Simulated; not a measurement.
# TmAuN2: a trial structure relaxed

The task: take a trial cell of TmAuN2 to zero force and stress.

Method: DFT PBE, scalar-relativistic, plane waves, PAW; 4f electrons in the core of a trivalent norm-conserving potential.

1 further run of the same task is left out (it didn't finish). Runs told in other sessions of the task aren't counted.

**1. The starting structure**

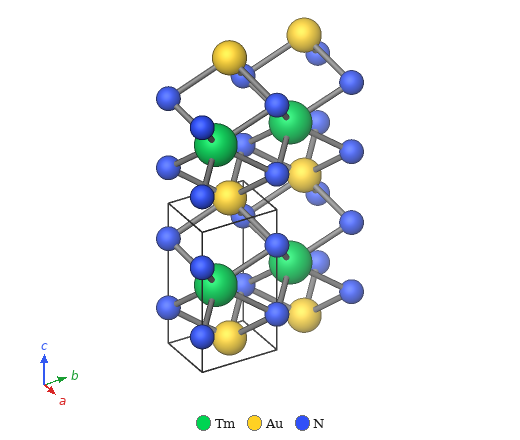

The starting structure, seen slightly off an axis (thulium green, gold amber, nitrogen blue). 1×2×2 cells are drawn. Atoms on the faces are drawn again on the opposite ones.

Coordinates:

```
CELL_PARAMETERS angstrom
3.62235 0.00000 0.00000
-1.81118 3.13705 0.00000
0.00000 0.00000 4.75306
ATOMIC_POSITIONS crystal
Tm 0.66667 0.33333 0.50000
Au 0.33333 0.66667 0.00000
N 0.00000 0.00000 0.74682
N 0.00000 0.00000 0.25318
```

The cell is invented: species swapped into a database cell of Ni2SbTe (P-6m2, No. 187), with N on the Ni sites, Tm on the Sb sites and Au on the Te sites. The dimensions are guesses.

**2. A first look at the guess**

Input file input.yaml:

```yaml
crystal:
  lattice:
    - [3.62235154, 0.0, 0.0]
    - [-1.81117577, 3.13704846, 0.0]
    - [0.0, 0.0, 4.75305991]
  atoms:
    - { symbol: Tm, position: [0.66666667, 0.33333333, 0.5] }
    - { symbol: Au, position: [0.33333333, 0.66666667, 0.0] }
    - { symbol: "N", position: [0.0, 0.0, 0.74681759] }
    - { symbol: "N", position: [0.0, 0.0, 0.25318241] }
basis:
  ecutwfc: 690
kpoints:
  mp_grid: { grid: [6, 6, 4] }
hamiltonian:
  xc: pbe
  pseudopotentials:
    kind: paw
    paw: { Tm: "pseudopotentials/pbe/nc/lanthanide_3plus/Tm.nc.paw" }
scf:
  occupations: { method: gaussian, width: 0.1 }
  lower_state_search: "off"
output:
  forces: true
  stress: true
  eigenvalues: true
```

Run with:

```console
> dft run input.yaml --threads 1 --pin off --max-ram 2560MiB --backend cpu --events-out ev --progress --plain --runs-dir out
```

The program printed, cut to the lines that bear on the results:

```text
[...]
SCF converged after 10 iterations
Free energy (F): -15164.289409 eV
[...]
E sigma→0 (E₀):  -15164.284788 eV
Entropy (-TS):   -0.009242 eV (-2.311 meV/atom)
Fermi energy:    14.453580 eV
[...]
--- Forces (eV/Å), atoms counted from 1 ---
  atom   1  Tm    -0.00000000     0.00000000     0.00000000
  atom   2  Au    -0.00000000     0.00000000     0.00000000
  atom   3  N     -0.00000000     0.00000000    -1.39528179
  atom   4  N     -0.00000000     0.00000000     1.39528179
[...]
--- Stress (GPa, compression-positive) ---
       -1.834812       0.000000      -0.000000
        0.000000      -1.834812      -0.000000
       -0.000000      -0.000000       2.874544
  P = ⅓ Tr σ = -0.2650 GPa (-2.650 kbar)
--- Band table (eV; the first three rows and the last of 21) ---
  k-point 0: bands = ["-90.7209", "-42.2823", "-42.1460", "-42.1460", "-37.2270", "-10.2459", "-9.9560", "-9.9560", "-0.9768", "2.2539", "7.4806", "9.1127", "9.1127", "10.1135", "10.1135", "11.0266", "12.7792", "12.7792", "13.2932", "13.2932", "14.3505", "16.0921", "18.3934", "20.6285"]
[...]
```

Run time: 6.7 s. Hardware: 1 thread of Arm Neoverse V1, shared host; peak memory 0.29 GiB.

From the probe: pressure -0.3 GPa, largest force 1.40 eV/Å, gap on this mesh none (metal). A guess like this is first relaxed loosely on the coarse mesh.

**3. Spin check on a coarse mesh**

input.yaml, as its differences from that of step 2:

```diff
@@ -7,3 +7,3 @@
     - { symbol: Tm, position: [0.66666667, 0.33333333, 0.5] }
-    - { symbol: Au, position: [0.33333333, 0.66666667, 0.0] }
+    - { symbol: Au, position: [0.33333333, 0.66666667, 0.0], spin: 1.0 }
     - { symbol: "N", position: [0.0, 0.0, 0.74681759] }
@@ -26 +26,4 @@
   eigenvalues: true
+  populations: true
+magnetization:
+  spin_polarized: true
```

Run with:

```console
> dft run input.yaml --threads 1 --pin off --max-ram 2560MiB --backend cpu --events-out ev --progress --plain --runs-dir out
```

The program printed, cut to the lines that bear on the results:

```text
[...]
SCF converged after 15 iterations
Magnetization: 0.0000 μB (20.0000 up, 20.0000 down)
Absolute magnetization: 0.0000 μB (∫|ρ↑−ρ↓|, with the PAW one-centre terms)
Spin contamination: 0.0000 ħ² per cell (⟨S²⟩ above its minimum at these occupations)
[...]
       -0.000000      -1.834698      -0.000000
       -0.000000      -0.000000       2.874558
  P = ⅓ Tr σ = -0.2649 GPa (-2.649 kbar)
--- Band table (eV; the first three rows and the last of 42) ---
[... band rows left out ...]
[...]
--- Löwdin populations: 4 sites ---
  site symbol       q [e]    m [muB]
     0     Tm     10.4414    -0.0000
     1     Au     18.1115     0.0000
     2      N      5.6388     0.0000
     3      N      5.6388     0.0000
  spilling = 0.004238 (of n_electrons = 40.000000)
```

Run time: 22 s. Hardware: 1 thread of Arm Neoverse V1, shared host; peak memory 0.37 GiB.

Per atom:

| atom | Löwdin electrons |
| --- | --- |
| Tm1 | 10.44 |
| Au2 | 18.11 |
| N3 | 5.64 |
| N4 | 5.64 |

The Löwdin counts miss 0.17 of the 40 electrons, which the atomic orbitals do not span, so they are no charges.

The same cell is solved with trial moments on Au. The largest site moment that stays is 0.00 μB and the cell's total 0.00 μB. The workflow keeps spin only above 0.25 μB on a site, so the next run goes without spin.

[end of part 1 of 3]
